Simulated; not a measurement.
**Single-point calculation of GdMg (part 1 of 2)**

- system: GdMg (Pm-3m, 4 atoms in the cell)
- method: DFT, PBE, PAW with the program's default frozen-core files, scalar-relativistic, spin-polarised

The structure derives from an entry of the Crystallography Open Database. It belongs to a series of runs on one base structure; here: moments start +-, PAW files. Figures and captions count atoms from 1; the log counts them from 0 in places.

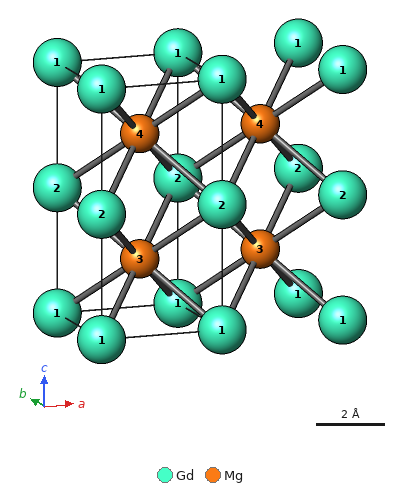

**Figure 1.** The structure (ball-and-stick view of the cell of the calculation, repeated 2 × 1 × 1, seen slightly off an axis; atoms are numbered from 1 in the order of the input).

Key numbers:

- outcome: converged
- space group (tolerance 0.01 Å): Pm-3m (221)
- electrons treated: 56
- free energy: −22512.4771 eV
- Fermi energy: 9.408 eV
- net moment of the cell: 0.00 μB
- integrated absolute moment: 15.03 μB
- pressure: 0.17 GPa
- largest force (length of the vector): under 0.001 eV/Å
- hardware: 2 threads of Arm Neoverse V1, 24 GiB of memory available, shared host
- wall time: 14 s (CPU time 27 s)
- peak memory: 0.59 GiB

Remarks:

The electronic state found may not be the lowest one. The program warns: another magnetic order may lie lower.

The input:
```yaml
crystal:
  lattice:
    - [3.824, 0.0, 0.0]
    - [0.0, 3.824, 0.0]
    - [0.0, 0.0, 7.648]
  atoms:
    - { symbol: Gd, position: [0.0, 0.0, 0.0], spin: 7.0 }
    - { symbol: Gd, position: [0.0, 0.0, 0.5], spin: -7.0 }
    - { symbol: Mg, position: [0.5, 0.5, 0.25] }
    - { symbol: Mg, position: [0.5, 0.5, 0.75] }
magnetization:
  spin_polarized: true
kpoints:
  mp_grid: { grid: [8, 8, 4] }
scf:
  occupations: { method: fermi_dirac, width: 0.05 }
hamiltonian:
  xc: pbe
  pseudopotentials: { kind: paw }
output:
  forces: true
  stress: true
  eigenvalues: true
  populations: true
  write_density: true
  write_potential: true
  elf: true
  volumetric_format: npy
```

Command:
```bash
dft run input.yaml --threads 2 --pin off --max-ram 6144MiB --backend cpu --events-out ev --progress --plain --runs-dir out
```

The program's output:
```
Gd: projections on atomic orbitals take those of the free atom [Kr 4d10] 4f7 5s2 5p6 5d1 6s2, of charge +0.00 (hamiltonian.pseudopotentials.projection_atoms); the dataset's partial waves leave at most 2.5e-4 of an orbital's norm unspanned inside its sphere
Engine: dft, aarch64-unknown-linux-gnu
Pseudopotentials: kind: paw
Pseudopotential: Gd, paw, valence charge 18, recommended cutoff 420 eV (normal), Gd.paw
Pseudopotential: Mg, paw, valence charge 10, recommended cutoff 420 eV (normal), Mg.paw
Functional definition: PBE
  parameter kappa = 0.804
  parameter beta = 0.06672455060314922
  exchange = pbe_x(kappa = kappa, mu = beta*pi^2/3)
  correlation = pbe_c(beta = beta)
Crystal: 4 atoms, lattice volume = 111.837 Å³
Basis set: ecut = 420 eV, 2153 PW (Γ), exchange–correlation on 54×54×108 points (8 copies of the dense FFT grid, shifted against one another)
Bands: 42, of which v1, the nominal top of the filled ones, is band 28 counted from 1 (27 counted from 0)
Symmetry: 16 space group operations
Space group: P4/mmm (ITA 123), of the structure as read, at distance tolerance 4.8e-5 Å
Magnetic group: BNS 123.348 (UNI 1008), of the structure as read, at distance tolerance 4.8e-5 Å
k-points: 45 of 256
Non-local potential: Gd, projectors of the file, l = 0: 3, l = 1: 2, l = 2: 2, l = 3: 3
Non-local potential: Mg, projectors of the file, l = 0: 3, l = 1: 2, l = 2: 1
PAW form: soft (Blöchl's): semilocal exchange-correlation on the pseudo side does not see the compensation charge
PAW one-centre angular grid: Gd, 590 points (default); XC on 64 Gauss nodes
PAW one-centre angular grid: Mg, 110 points (default); XC on 64 Gauss nodes
Initial density: superposition of atomic densities (chi_scale 0.1, normalization cell)
Starting moments: Σ|m| = 14 μB on 2 of 4 sites
Starting magnetic order: antiferromagnet; a translation exchanges its spin sublattices: spin-degenerate at every k-point
Initial wavefunctions: pseudopotential atomic-orbital guess
Functional: x = pbe(κ = 0.804, μ = 0.2195149727645171), c = pbe(β = 0.06672455060314922)
iter 1 solved again at ethr=6.53e-4 eV; its pass at ethr=3.10e-3 eV (dr2=3.66e-1 eV) is discarded
SCF iter   1: F=—  HF=-22512.079811 eV  |F-HF|=—  |Δ(HF+E_count)|=         —  Δρ=1.59e-2 (↑1.59e-2 ↓1.59e-2)  dr2=3.65e-1  dr2_m=1.82e-1  M=0.000 μB ∫|m|=14.281 μB  β_m=0.30  ethr=6.53e-4  ⟨swp⟩=1.3  Hψ=9849  notcnv=0
Mixer restart at iter 1: flushing history
preconditioner: auto → Kerker (q_TF=auto, 2.431 Å⁻¹)  [metal: Δε(μ)=0.012 eV  Ē_g=4.625 eV  σ=0.050 eV  W_gap=0.06  n_scr=28 (ndim 8)  ℏωp=17.2 eV  f_vac=0.000  D(μ)=7.89/eV (n_scr^D=76)]
spin=Collinear: Kerker preconditioning applied to the charge; magnetization (m = ρ↑ − ρ↓) channel mixes plain (no charge-response kernel on spin).
SCF iter   2: F=—  HF=-22512.179282 eV  |F-HF|=—  |Δ(HF+E_count)|=   9.95e-2  Δρ=1.36e-2 (↑1.36e-2 ↓1.36e-2)  dr2=2.94e-1  dr2_m=1.27e-1  M=0.000 μB ∫|m|=14.373 μB  β_m=0.43  ethr=6.52e-4  ⟨swp⟩=2.0  Hψ=2025  notcnv=0
SCF iter   3: F=—  HF=-22512.429886 eV  |F-HF|=—  |Δ(HF+E_count)|=   2.51e-1  Δρ=5.40e-3 (↑5.40e-3 ↓5.40e-3)  dr2=4.73e-2  dr2_m=2.13e-2  M=0.000 μB ∫|m|=14.730 μB  β_m=0.63  ethr=5.25e-4  ⟨swp⟩=3.0  Hψ=3985  notcnv=0
SCF iter   4: F=—  HF=-22512.473644 eV  |F-HF|=—  |Δ(HF+E_count)|=   4.38e-2  Δρ=1.27e-3 (↑1.27e-3 ↓1.27e-3)  dr2=5.11e-3  dr2_m=6.01e-4  M=0.000 μB ∫|m|=14.988 μB  β_m=0.65  ethr=8.44e-5  ⟨swp⟩=3.0  Hψ=4252  notcnv=0  defer=47
SCF iter   5: F=—  HF=-22512.476494 eV  |F-HF|=—  |Δ(HF+E_count)|=   2.85e-3  Δρ=5.38e-4 (↑5.38e-4 ↓5.38e-4)  dr2=5.13e-4  dr2_m=1.52e-4  M=0.000 μB ∫|m|=15.005 μB  β_m=0.81  ethr=9.13e-6  ⟨swp⟩=2.0  Hψ=3521  notcnv=0  defer=47
SCF iter   6: F=—  HF=-22512.477073 eV  |F-HF|=—  |Δ(HF+E_count)|=   5.79e-4  Δρ=1.63e-4 (↑1.63e-4 ↓1.63e-4)  dr2=8.89e-5  dr2_m=7.88e-6  M=0.000 μB ∫|m|=15.027 μB  β_m=0.91  ethr=9.16e-7  ⟨swp⟩=2.0  Hψ=3228  notcnv=0  defer=47
SCF iter   7: F=—  HF=-22512.477102 eV  |F-HF|=—  |Δ(HF+E_count)|=   2.91e-5  Δρ=3.94e-5 (↑3.94e-5 ↓3.94e-5)  dr2=8.64e-6  dr2_m=1.86e-7  M=0.000 μB ∫|m|=15.033 μB  β_m=0.95  ethr=1.59e-7  ⟨swp⟩=2.0  Hψ=2178  notcnv=0  defer=47
SCF iter   8: F=—  HF=-22512.477108 eV  |F-HF|=—  |Δ(HF+E_count)|=   5.51e-6  Δρ=1.03e-5 (↑1.03e-5 ↓1.03e-5)  dr2=2.80e-7  dr2_m=5.11e-8  M=0.000 μB ∫|m|=15.036 μB  β_m=0.98  ethr=1.54e-8  ⟨swp⟩=2.0  Hψ=3082  notcnv=0  defer=47
SCF iter   9: F=—  HF=-22512.477108 eV  |F-HF|=—  |Δ(HF+E_count)|=   1.63e-7  Δρ=3.90e-6 (↑3.90e-6 ↓3.90e-6)  dr2=2.81e-8  dr2_m=7.75e-9  M=0.000 μB ∫|m|=15.036 μB  β_m=0.99  ethr=5.01e-10  ⟨swp⟩=2.0  Hψ=3181  notcnv=0  defer=47
SCF iter  10: F=-22512.477108 eV  HF=-22512.477108 eV  |F-HF|=2.90e-9  |Δ(HF+E_count)|=   5.61e-8  Δρ=1.35e-6 (↑1.35e-6 ↓1.35e-6)  dr2=1.42e-9  dr2_m=1.28e-9  M=0.000 μB ∫|m|=15.035 μB  ethr=5.01e-11  ⟨swp⟩=12.0  Hψ=11980  notcnv=0
SCF 1 converged in 10 iterations: F = -22512.477108 eV  dr2 = 1.42e-9
  greatest PAW one-centre occupation: 1.000 electrons in one spin orbital (limit 2), on the Mg atom at site 3 (counted from 0), in its partial waves of l = 0
```

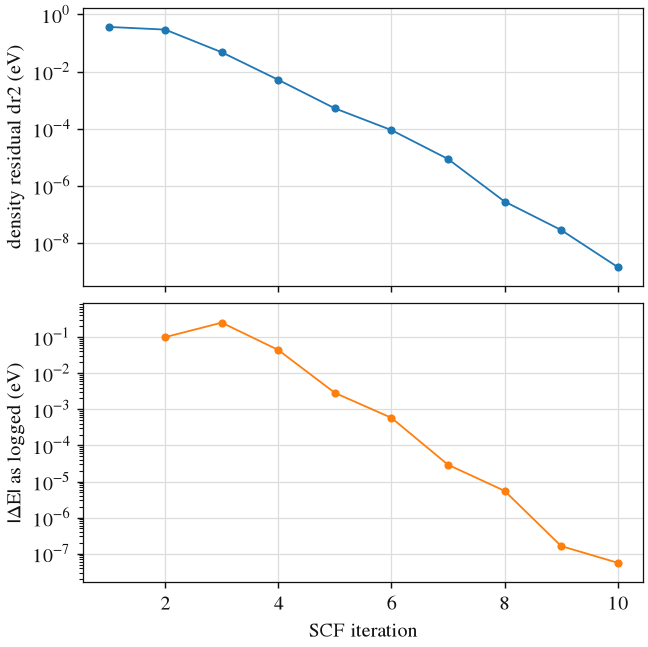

**Figure 2.** Convergence of the self-consistent field: density residual dr2 and size of the energy change against the SCF iteration. The residual falls at every step.

```
WARN: an SCF from ferromagnetic starting moments (-7.00, -7.00, 0.00, 0.00 Bohr magnetons, atom by atom) was not made, by what the run has read of turns of its moments that order reads lower: the deck asks for what bars it, or types moments that do (magnetization.spin_polarized, in the input reference, names some of the keys), or the run goes by scf.lower_state_search: light, the default, which as a rule tries one only behind a close that has lost an order of both signs, or on which an open d or half-filled 4f shell of a PAW file has lost a moment that was set nearer to Hund's than to what is left; or, under a Hubbard U, one that names an f shell that the input leaves bare beside given moments, or a larger moment for a shell of low spin that is given one. standard, with a start from the atoms, tries one behind each close (in a relaxation, ahead of its steps or at their end). To set out from that order, type those moments (crystal.atoms[].spin; where shells were raised to Hund's moment, beside crystal.symmetry.detect: false) under scf.lower_state_search: light. The bands of the close that named these starting moments, or of the one ahead of a search that led to it (under cold or Methfessel-Paxton smearing those of the Gaussian ahead of it) read a cost of -7.51 meV for the turn to them, carried on from a small turn
SCF converged after 10 iterations
Magnetization: 0.0000 μB (28.0000 up, 28.0000 down)
Absolute magnetization: 15.0344 μB (∫|ρ↑−ρ↓|, with the PAW one-centre terms)
Spin contamination: 7.2563 ħ² per cell (⟨S²⟩ above its minimum at these occupations)
Per-site moments (μB) at R_I (Å): [(7.173869128010384, 1.3660684719295735), (-7.173869128010384, 1.3660684719295735), (-1.6644361913582431e-15, 1.3660684719295735), (1.807681682791054e-15, 1.3660684719295735)]
Free energy (F): -22512.477108 eV
Harris-Foulkes:  -22512.477108 eV  (|F-HF|=2.90e-9)
Internal energy: -22512.434137 eV  (E = F + TS)
E sigma→0 (E₀):  -22512.455623 eV
Entropy (-TS):   -0.042971 eV (-10.743 meV/atom)
Fermi energy:    9.407567 eV
--- Per-component energies (eV) ---
  E_band       = -794.848632
  E_kinetic    = 952.469497
  E_local      = -7549.889876  (includes V_loc(G=0)·N_el)
  E_nonlocal   = 772.964412
  E_hartree    = 2935.774852
  E_xc         = -521.855159
  E_vxc        = -577.176732  (∫ρ·V_xc dr)
  E_paw        = -13484.714096  (= ΣΔE_a)
  E_vpaw       = -264.764649  (= ΣTr[D̂ρ^β])
  E_aug_tail   = -0.000002  (compensation charges beyond the density's cutoff)
  E_ewald      = -5617.183765
  E_smearing   = -0.042971  (= −TS)
  E_closure    = 0.000000  (closes the sum)
  Σ components = -22512.477108   (vs F -22512.477108, Δ=0.00e0)
--- Forces (eV/Å), atoms counted from 1 ---
  atom   1  Gd    -0.00000000     0.00000000     0.00000000
  atom   2  Gd    -0.00000000     0.00000000     0.00000000
  atom   3  Mg     0.00000000     0.00000000    -0.00000000
  atom   4  Mg     0.00000000     0.00000000     0.00000000
  max |Σ_I F_I| component: 4.88e-29 eV/Å
--- Stress (GPa, compression-positive) ---
        0.030071       0.000000       0.000000
        0.000000       0.030071       0.000000
        0.000000       0.000000       0.463008
  P = ⅓ Tr σ = 0.1744 GPa (1.744 kbar)
--- Band table (eV; the first three rows and the last of 90) ---
  k-point 0 ↑: bands = ["-65.9355", "-65.9354", "-35.8178", "-32.7063", "-32.6902", "-32.6902", "-32.6900", "-32.6900", "-32.6887", "-32.6574", "-13.2661", "-13.1411", "-13.1411", "-10.9514", "-10.7635", "-10.7635", "3.8520", "4.6974", "4.7103", "4.7313", "4.7313", "4.7335", "4.7545", "4.7545", "6.5475", "6.8673", "8.9308", "9.1661", "9.8485", "9.8990", "9.8991", "9.8991", "9.9712", "9.9712", "9.9884", "10.3474", "10.9743", "10.9743", "12.9860", "13.4428", "13.4428", "14.1178"]
  k-point 1 ↑: bands = ["-65.9355", "-65.9354", "-35.8178", "-32.7060", "-32.6902", "-32.6902", "-32.6901", "-32.6901", "-32.6890", "-32.6573", "-13.2635", "-13.1411", "-13.1411", "-10.9560", "-10.7636", "-10.7636", "4.0554", "4.6965", "4.7102", "4.7313", "4.7313", "4.7335", "4.7543", "4.7543", "5.5909", "7.8925", "8.9648", "9.1698", "9.8596", "9.8807", "9.8974", "9.8974", "9.9600", "9.9600", "9.9882", "10.2518", "11.1596", "11.1596", "12.7535", "12.7535", "12.9969", "13.8179"]
  k-point 2 ↑: bands = ["-65.9354", "-65.9354", "-35.8178", "-32.7057", "-32.6901", "-32.6901", "-32.6901", "-32.6901", "-32.6894", "-32.6572", "-13.2609", "-13.1411", "-13.1411", "-10.9607", "-10.7636", "-10.7636", "4.5042", "4.6877", "4.7101", "4.7312", "4.7312", "4.7335", "4.7541", "4.7541", "4.8465", "8.7045", "8.9727", "9.0020", "9.8519", "9.8794", "9.8954", "9.8954", "9.9508", "9.9508", "9.9879", "10.1469", "11.4756", "11.4756", "12.1711", "12.1711", "13.0081", "13.3722"]
  k-point 44 ↓: bands = ["-65.9353", "-65.9353", "-35.7986", "-32.6919", "-32.6919", "-32.6919", "-32.6919", "-32.6893", "-32.6893", "-32.6490", "-13.3327", "-13.3327", "-13.2132", "-10.9949", "-10.9949", "-10.8971", "4.6944", "4.7006", "4.7006", "4.7330", "4.7603", "4.7603", "4.7615", "7.1387", "7.4668", "8.5365", "8.5365", "8.8693", "8.8693", "9.8004", "9.8327", "9.9362", "9.9362", "9.9921", "9.9921", "9.9951", "10.4648", "10.6747", "12.6013", "12.6013", "12.8353", "12.8353"]
--- Löwdin populations: 4 sites ---
  site symbol       q [e]    m [muB]
     0     Gd     18.6663     7.5105
     1     Gd     18.6663    -7.5105
     2     Mg      8.9937     0.0000
     3     Mg      8.9937     0.0000
  spilling = 0.012142 (of n_electrons = 56.000000)
```
